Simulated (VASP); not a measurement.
# Which native defect does Gd3Sn7 form most easily?, part 4 of 7

Aim: formation energies of the vacancies and antisites of Gd3Sn7, in the two limits of its composition. The start is a cell from a database of measured crystal structures.

VASP 6.6.1, plane waves and PAW; the level of theory is named at each step.

Still holding for the runs below: The data set Gd_3 holds the 4f electrons frozen in the core, so no f bands or f moments appear.

So far. Step 5 (Reference Sn): The run ended after 8 ionic steps, 0.007 eV below its first step, once forces and stress met EDIFFG = -0.02. Step 5 (Reference Sn): Energy at zero smearing: -8.98542 eV.

**6. Relaxing the defect, 39 atoms, defect Sn vacancy**

This step: LDA, 4f electrons in the core; plane waves and PAW (Gd_3, Sn) (VASP 6.6.1).

System of this step: Gd4Sn9. The cell holds 39 atoms: 12 Gd and 27 Sn. Its edges and angles: a = 13.838 Å, b = 13.838 Å, c = 8.727 Å, α = 80.9°, β = 80.9°, γ = 138.7°. It derives from Gd3Sn7. Nearest the centre at fractional (0.000, 0.000, 0.250): Gd11 at 3.09 Å, Gd12 at 3.09 Å, Gd9 at 3.09 Å, Gd10 at 3.09 Å, Sn20 at 3.33 Å, Sn16 at 3.33 Å, Sn18 at 3.33 Å, Sn22 at 3.33 Å.

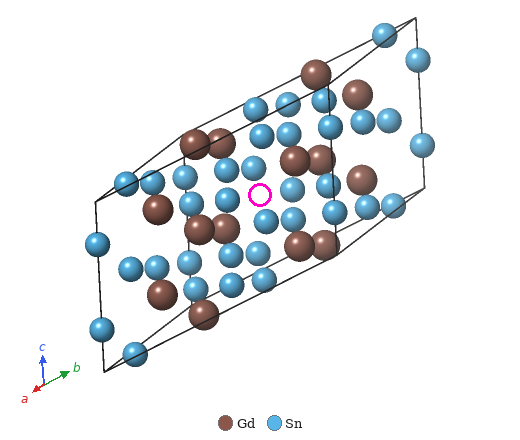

The cell of this step (gadolinium brown, tin blue). A ring marks the centre wherever it is empty. Some periodic images of atoms are drawn too.

The host is treated as a metal, since its gap is under 0.3 eV or closed. The run keeps 4 symmetry operations, which cuts the number of k-points but bars distortions that break them. The atoms relax at the host's fixed cell.

File INCAR:

```
SYSTEM = Gd4Sn9
PREC = Normal
ENCUT = 300
EDIFF = 1E-05
NELM = 120
ISMEAR = 1
SIGMA = 0.2
LREAL = Auto
ALGO = Fast
GGA = CA
NBANDS = 136
LASPH = .TRUE.
LORBIT = 11
LWAVE = .FALSE.
LCHARG = .TRUE.
KPAR = 4
NCORE = 2
IBRION = 2
NSW = 50
ISIF = 2
EDIFFG = -0.03
POTIM = 0.4
MAXMIX = 40
ISYM = 2
```

File POSCAR:

```
Gd4Sn9
1.0
    2.1818620484     12.9496022637      4.3639213665
    2.1818620484    -12.9496022637      4.3639213665
    8.7274481936      0.0000000000      0.0000000000
Gd Sn
12 27
Direct
    0.1886862800      0.8113137200      0.2500000000
    0.1886862800      0.8113137200      0.7500000000
    0.6886862800      0.3113137200      0.5000000000
    0.6886862800      0.3113137200      0.0000000000
    0.8113137200      0.1886862800      0.2500000000
    0.8113137200      0.1886862800      0.7500000000
    0.3113137200      0.6886862800      0.5000000000
    0.3113137200      0.6886862800      0.0000000000
    0.2500000000      0.2500000000      0.8750000000
    0.2500000000      0.2500000000      0.3750000000
    0.7500000000      0.7500000000      0.1250000000
    0.7500000000      0.7500000000      0.6250000000
    0.0000000000      0.0000000000      0.7500000000
    0.5000000000      0.5000000000      0.5000000000
    0.5000000000      0.5000000000      0.0000000000
    0.3470145500      0.1529854500      0.1250000000
    0.3470145500      0.1529854500      0.6250000000
    0.8470145500      0.6529854500      0.3750000000
    0.8470145500      0.6529854500      0.8750000000
    0.1529854500      0.3470145500      0.1250000000
    0.1529854500      0.3470145500      0.6250000000
    0.6529854500      0.8470145500      0.3750000000
    0.6529854500      0.8470145500      0.8750000000
    0.4029211000      0.5970789000      0.2500000000
    0.4029211000      0.5970789000      0.7500000000
    0.9029211000      0.0970789000      0.5000000000
    0.9029211000      0.0970789000      0.0000000000
    0.5970789000      0.4029211000      0.2500000000
    0.5970789000      0.4029211000      0.7500000000
    0.0970789000      0.9029211000      0.5000000000
    0.0970789000      0.9029211000      0.0000000000
    0.5384150500      0.9615849500      0.1250000000
    0.5384150500      0.9615849500      0.6250000000
    0.0384150500      0.4615849500      0.3750000000
    0.0384150500      0.4615849500      0.8750000000
    0.9615849500      0.5384150500      0.1250000000
    0.9615849500      0.5384150500      0.6250000000
    0.4615849500      0.0384150500      0.3750000000
    0.4615849500      0.0384150500      0.8750000000
```

File KPOINTS:

```
Automatic mesh
0
Gamma
3 3 3
0 0 0
```

The projector-augmented-wave data sets are Gd_3 and Sn (PBE family, release 64).

On the command line:

```bash
> mpirun -np 8 vasp_std
```

Output:

```text
[banner, memory and clock lines left out]
running    8 mpi-ranks, on    1 nodes
 distrk:  each k-point on    2 cores,    4 groups
 distr:  one band on    2 cores,    1 groups

 POSCAR found type information on POSCAR GdSn
 POSCAR found :  2 types and      39 ions
 [... a notice as in an earlier step ...]

 LDA part: xc-table for (Slater(with rela. corr.)+CA(PZ))
 , standard interpolation
 POSCAR, INCAR and KPOINTS ok, starting setup
 FFT: planning ... GRIDC
 FFT: planning ... GRID_SOFT
 FFT: planning ... GRID
 WAVECAR not read
 entering main loop
       N       E                     dE             d eps       ncg     rms          rms(c)
DAV:   1     0.812176291559E+03    0.81218E+03   -0.64965E+04  2808   0.877E+02
DAV:   2    -0.120542028798E+03   -0.93272E+03   -0.89147E+03  3168   0.245E+02
DAV:   3    -0.208815700499E+03   -0.88274E+02   -0.85734E+02  3560   0.561E+01
DAV:   4    -0.211774611858E+03   -0.29589E+01   -0.29187E+01  3304   0.106E+01
DAV:   5    -0.211884132767E+03   -0.10952E+00   -0.10920E+00  3680   0.184E+00    0.766E+01
RMM:   6    -0.209979648596E+03    0.19045E+01   -0.25768E+00  2797   0.203E+00    0.453E+01
RMM:   7    -0.209430528626E+03    0.54912E+00   -0.21194E+00  2763   0.246E+00    0.290E+00
RMM:   8    -0.209230611313E+03    0.19992E+00   -0.51080E-01  2896   0.122E+00    0.692E-01
RMM:   9    -0.209227507185E+03    0.31041E-02   -0.12412E-01  3371   0.563E-01    0.428E-01
RMM:  10    -0.209227612550E+03   -0.10537E-03   -0.13520E-02  3311   0.220E-01    0.308E-01
RMM:  11    -0.209227379848E+03    0.23270E-03   -0.23580E-03  2945   0.870E-02    0.591E-02
RMM:  12    -0.209227438651E+03   -0.58804E-04   -0.80272E-04  3539   0.438E-02    0.222E-02
RMM:  13    -0.209227445934E+03   -0.72824E-05   -0.12297E-04  2753   0.186E-02    0.105E-02
RMM:  14    -0.209227447784E+03   -0.18498E-05   -0.23071E-05  1852   0.801E-03
   1 F= -.20922745E+03 E0= -.20923411E+03  d E =-.209227E+03
 curvature:   0.00 expect dE= 0.000E+00 dE for cont linesearch  0.000E+00
 trial: gam= 0.00000 g(F)=  0.509E-01 g(S)=  0.000E+00 ort = 0.000E+00 (trialstep = 0.100E+01)
 search vector abs. value=  0.509E-01
 bond charge predicted
       N       E                     dE             d eps       ncg     rms          rms(c)
DAV:   1    -0.209268380955E+03   -0.40935E-01   -0.70849E-01  3200   0.192E+00    0.554E-01
RMM:   2    -0.209272296834E+03   -0.39159E-02   -0.49330E-02  3176   0.510E-01    0.212E-01
RMM:   3    -0.209273178861E+03   -0.88203E-03   -0.11109E-02  3629   0.240E-01    0.103E-01
RMM:   4    -0.209273302707E+03   -0.12385E-03   -0.13101E-03  3211   0.825E-02    0.993E-02
RMM:   5    -0.209273324615E+03   -0.21909E-04   -0.36707E-04  3540   0.402E-02    0.943E-02
RMM:   6    -0.209273328893E+03   -0.42777E-05   -0.69583E-05  2447   0.172E-02
   2 F= -.20927333E+03 E0= -.20928037E+03  d E =-.458811E-01
[...]
3 F= -.20934290E+03 E0= -.20935065E+03  d E =-.115452E+00
[...]
4 F= -.20934825E+03 E0= -.20935614E+03  d E =-.120804E+00
[...]
5 F= -.20936582E+03 E0= -.20937346E+03  d E =-.175675E-01
[...]
6 F= -.20937282E+03 E0= -.20938022E+03  d E =-.245699E-01
[...]
7 F= -.20937642E+03 E0= -.20938386E+03  d E =-.360122E-02
 trial-energy change:   -0.003601  1 .order   -0.003356   -0.004448   -0.002264
 step:   3.1978(harm=  4.3032)  dis= 0.00767  next Energy=  -209.377037 (dE=-0.422E-02)
 bond charge predicted
       N       E                     dE             d eps       ncg     rms          rms(c)
DAV:   1    -0.209376533317E+03   -0.11938E-03   -0.11236E-01  2920   0.816E-01    0.188E-01
RMM:   2    -0.209377489630E+03   -0.95631E-03   -0.74026E-03  3259   0.215E-01    0.303E-01
RMM:   3    -0.209377396783E+03    0.92846E-04   -0.18346E-03  3351   0.106E-01    0.115E-01
RMM:   4    -0.209377379995E+03    0.16788E-04   -0.69200E-04  3224   0.531E-02    0.141E-01
RMM:   5    -0.209377375821E+03    0.41740E-05   -0.13909E-04  2899   0.276E-02    0.350E-02
RMM:   6    -0.209377380701E+03   -0.48799E-05   -0.44176E-05  2120   0.128E-02
   8 F= -.20937738E+03 E0= -.20938490E+03  d E =-.455866E-02
 curvature:  -1.92 expect dE=-0.630E-03 dE for cont linesearch -0.321E-03
 trial: gam=-0.13713 g(F)=  0.328E-03 g(S)=  0.000E+00 ort = 0.649E-03 (trialstep = 0.233E+01)
 search vector abs. value=  0.197E-03
 reached required accuracy - stopping structural energy minimisation
```

It took 9.5 min on 8 MPI ranks of Intel Xeon Platinum 8259CL at 2.50GHz (Skylake/Cascade Lake), shared host; peak memory 3.2 GiB; 64 min of CPU time.

From OUTCAR (step 6):

```text
   k-points           NKPTS =     10   k-points in BZ     NKDIM =     10   number of bands    NBANDS=    136

   NELECT =     216.0000    total number of electrons

 E-fermi :   5.1670

 k-point     1 :       0.0000    0.0000    0.0000
  band No.  band energies     occupation
    ...
    104       4.4790      2.00001
    105       4.6049      2.00052
    106       4.8059      2.02844
    107       4.9825      2.03026
    108       5.1578      1.07839
    109       5.3630     -0.04583
    110       5.5237     -0.03016
    111       5.6599     -0.00271
    112       5.6876     -0.00145
    113       5.7616     -0.00022
    ...

  Total       -9.3859579     -0.5381339     -3.3173773      0.0000000      0.0000000     -0.1901748
  in kB      -15.2453908     -0.8740783     -5.3883379      0.0000000      0.0000000     -0.3088964
  external PRESSURE =      -7.1692690 kB  Pullay stress =       0.0000000 kB

 POSITION                                       TOTAL-FORCE (eV/Angst)
 -----------------------------------------------------------------------------------
      4.36372     -8.05015      4.36392        -0.000000     -0.025849     -0.000000
      8.72745     -8.09282      4.36392        -0.000000     -0.006185     -0.000000
      6.54963      4.88118      4.38811        -0.003743      0.003023      0.001198
      2.17782      4.88118      4.33973         0.003743      0.003023     -0.001198
      4.36372      8.05015      4.36392        -0.000000      0.025849     -0.000000
      8.72745      8.09282      4.36392        -0.000000      0.006185     -0.000000
      6.54963     -4.88118      4.38811        -0.003743     -0.003023      0.001198
      2.17782     -4.88118      4.33973         0.003743     -0.003023     -0.001198
      8.70875      0.00000      2.18722        -0.014050      0.000000      0.010309
      4.38237      0.00000      2.19082         0.014898      0.000000      0.008881
      4.34508      0.00000      6.53703        -0.014898      0.000000     -0.008881
      8.74615      0.00000      6.54062         0.014050      0.000000     -0.010309
      6.54559      0.00000      0.00000        -0.000000      0.000000     -0.000000
      6.54746      0.00000      4.39903         0.002497      0.000000      0.025365
      2.17999      0.00000      4.32881        -0.002497      0.000000     -0.025365
      2.18289      2.43687      2.14860        -0.005394     -0.001930      0.013061
      6.54575      2.52301      2.16430        -0.001787     -0.011081      0.002156
      6.54455      2.43687      6.57925         0.005394     -0.001930     -0.013061
     10.90915      2.52301      6.56355         0.001787     -0.011081     -0.002156
      2.18289     -2.43687      2.14860        -0.005394      0.001930      0.013061
      6.54575     -2.52301      2.16430        -0.001787      0.011081      0.002156
      6.54455     -2.43687      6.57925         0.005394      0.001930     -0.013061
     10.90915     -2.52301      6.56355         0.001787      0.011081     -0.002156
      4.36372     -2.50474      4.36392        -0.000000      0.007390     -0.000000
[...]
-----------------------------------------------------------------------------------
    total drift:                               -0.000000      0.000000     -0.000000

  FREE ENERGIE OF THE ION-ELECTRON SYSTEM (eV)
  ---------------------------------------------------
  free  energy   TOTEN  =      -209.3773807014 eV

  energy  without entropy=     -209.3999236529  energy(sigma->0) =     -209.38489502

[... 6 parts as in an earlier step ...]

[... 11 further parts left out ...]
```

The run keeps the 4 symmetry operations of its start, so it cannot find a distortion of lower symmetry.

The steps of the relaxation:

| step | energy less that of the first step (eV) | largest force (eV/Å) |
| --- | --- | --- |
| 1 | 0.0000 | 0.3607 |
| 2 | -0.0459 | 0.3101 |
| 3 | -0.1155 | 0.1496 |
| 4 | -0.1208 | 0.1879 |
| 5 | -0.1384 | 0.1035 |
| 6 | -0.1454 | 0.0712 |
| 7 | -0.1490 | 0.0441 |
| 8 | -0.1499 | 0.0258 |

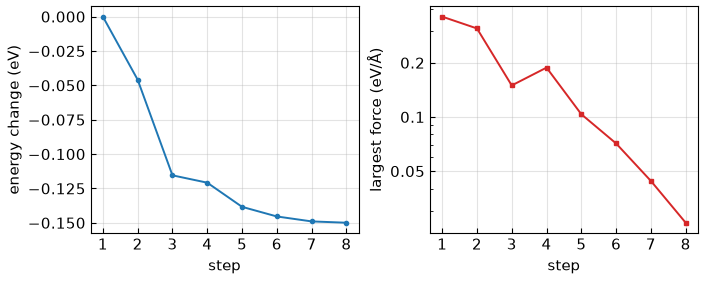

Energy and largest force along the relaxation.

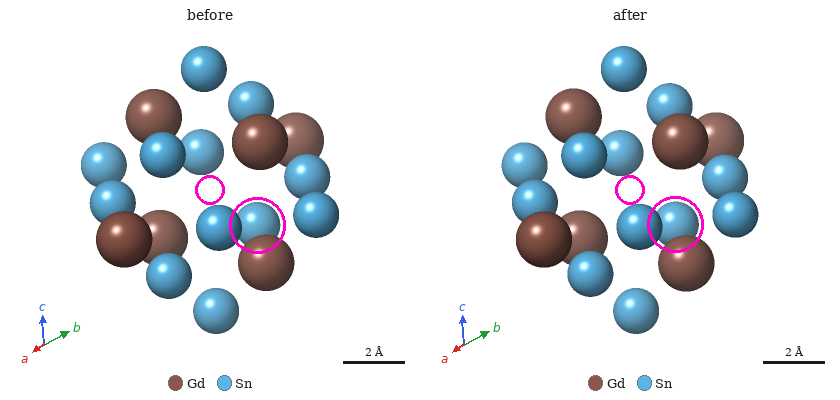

Before and after: the atoms that start within 5 Å of the centre. Sn27, which moves most, is ringed if it is among them. A ring with no atom in it marks the empty centre.

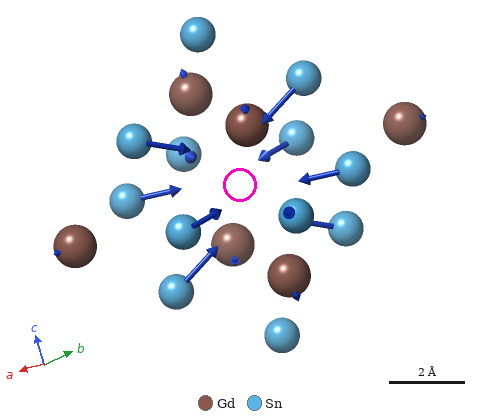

Displacements in the relaxation near the centre, exaggerated; the longest in the cell stands for 0.09 Å. A ring marks the centre wherever it is empty.

The atoms that moved most (Å):

| atom | dx | dy | dz | length |
| --- | --- | --- | --- | --- |
| Sn27 | 0.046 | 0.083 | 0.001 | 0.095 |
| Sn31 | 0.046 | -0.083 | 0.001 | 0.095 |
| Sn30 | -0.046 | -0.083 | -0.001 | 0.095 |
| Sn26 | -0.046 | 0.083 | -0.001 | 0.095 |
| Sn22 | -0.001 | 0.076 | 0.033 | 0.083 |
| Sn18 | -0.001 | -0.076 | 0.033 | 0.083 |
| Sn16 | 0.001 | -0.076 | -0.033 | 0.083 |
| Sn20 | 0.001 | 0.076 | -0.033 | 0.083 |

The relaxed structure:

```cif
data_structure
_symmetry_space_group_name_H-M 'P 1'
_symmetry_Int_Tables_number 1
_cell_length_a 13.8382
_cell_length_b 13.8382
_cell_length_c 8.7274
_cell_angle_alpha 80.928
_cell_angle_beta 80.928
_cell_angle_gamma 138.711
_cell_volume 986.39
loop_
_atom_site_label
_atom_site_type_symbol
_atom_site_fract_x
_atom_site_fract_y
_atom_site_fract_z
_atom_site_occupancy
Gd1 Gd 0.18917 0.81083 0.25000 1
Gd2 Gd 0.18753 0.81247 0.75000 1
Gd3 Gd 0.69124 0.31430 0.49908 1
Gd4 Gd 0.68570 0.30876 0.00092 1
Gd5 Gd 0.81083 0.18917 0.25000 1
Gd6 Gd 0.81247 0.18753 0.75000 1
Gd7 Gd 0.31430 0.69124 0.49908 1
Gd8 Gd 0.30876 0.68570 0.00092 1
Gd9 Gd 0.25060 0.25060 0.87256 1
Gd10 Gd 0.25101 0.25101 0.37663 1
Gd11 Gd 0.74899 0.74899 0.12337 1
Gd12 Gd 0.74940 0.74940 0.62744 1
Sn13 Sn 0.00000 0.00000 0.75000 1
Sn14 Sn 0.50402 0.50402 0.49820 1
Sn15 Sn 0.49598 0.49598 0.00180 1
Sn16 Sn 0.34027 0.15209 0.12703 1
Sn17 Sn 0.34539 0.15056 0.62603 1
Sn18 Sn 0.84791 0.65973 0.37297 1
Sn19 Sn 0.84944 0.65461 0.87397 1
Sn20 Sn 0.15209 0.34027 0.12703 1
Sn21 Sn 0.15056 0.34539 0.62603 1
Sn22 Sn 0.65973 0.84791 0.37297 1
Sn23 Sn 0.65461 0.84944 0.87397 1
Sn24 Sn 0.40329 0.59671 0.25000 1
Sn25 Sn 0.40332 0.59668 0.75000 1
Sn26 Sn 0.90599 0.09374 0.49485 1
Sn27 Sn 0.90626 0.09401 0.00515 1
Sn28 Sn 0.59671 0.40329 0.25000 1
Sn29 Sn 0.59668 0.40332 0.75000 1
Sn30 Sn 0.09374 0.90599 0.49485 1
Sn31 Sn 0.09401 0.90626 0.00515 1
Sn32 Sn 0.53850 0.96117 0.12424 1
Sn33 Sn 0.53889 0.96153 0.62576 1
Sn34 Sn 0.03883 0.46150 0.37576 1
Sn35 Sn 0.03847 0.46111 0.87424 1
Sn36 Sn 0.96117 0.53850 0.12424 1
Sn37 Sn 0.96153 0.53889 0.62576 1
Sn38 Sn 0.46150 0.03883 0.37576 1
Sn39 Sn 0.46111 0.03847 0.87424 1
```

Numbers from this step:

* electronic cycles: 65
* electrons: 216
* free energy (TOTEN): -209.3774 eV
* energy at zero smearing: -209.3849 eV
* Fermi energy: 5.167 eV

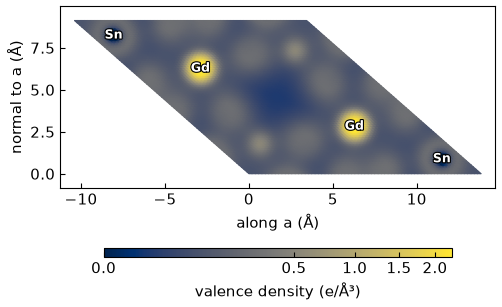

Valence density in the ab plane at fractional z = 0.250, through the centre, with atoms of Gd and Sn within 0.45 Å of it. It is the smooth field of the valence electrons, not physical close to the nuclei. The colour scale is stretched toward low values.

The run ended after 8 ionic steps, 0.150 eV below its first step, once the forces on the free atoms met EDIFFG = -0.03.

The 12 first neighbours (Gd and Sn) lie 3.25 Å from the site on average (3.09 to 3.33) in the perfect crystal and 3.20 Å on average after the relaxation (-1.6 %, spread from 3.10 to 3.25 Å).

**7. Energies of this defect, 39 atoms, defect vacancy, element Sn**

This step: point defect, LDA; plane waves and PAW (VASP 6.6.1).

Derived from the runs above.

Numbers from this step:

- formation energy of the neutral defect: 0.9179 eV
- host formation enthalpy: -0.6436 eV/atom

Formation energy:

| formation energy (eV) | largest move (Å) |
| --- | --- |
| 0.9179 | 0.09466 |

The formation energy is the energy of the relaxed defect cell less that of the perfect cell, with each removed atom booked to its reference and each added atom taken from it.

References, in eV an atom: Gd -5.271 (crystal P6_3/mmc) and Sn -4.493 (crystal I4_1/amd). They were run at the supercell's cutoff and functional, without U, and count each element from its own phase.

(Part 4 of 7 ends here.)

[Lines on the potential files, build, host, timing and source positions are cut from VASP's logs without a mark.]

[Logs are printed without paths, hosts, clocks, repeated set-up lines and the standing remarks that a program may print on its own settings, such as how far it seeks lower states.]

[Hosts, paths, dates, database ids (printed as entryN), source tags and the programs' standing remarks are cut or masked in the printed files.]

[Runs that stopped without an error message from VASP are left out.]

[In band tables of VASP the shares of atoms and orbitals are scaled to a sum of 1 inside the atoms' spheres.]
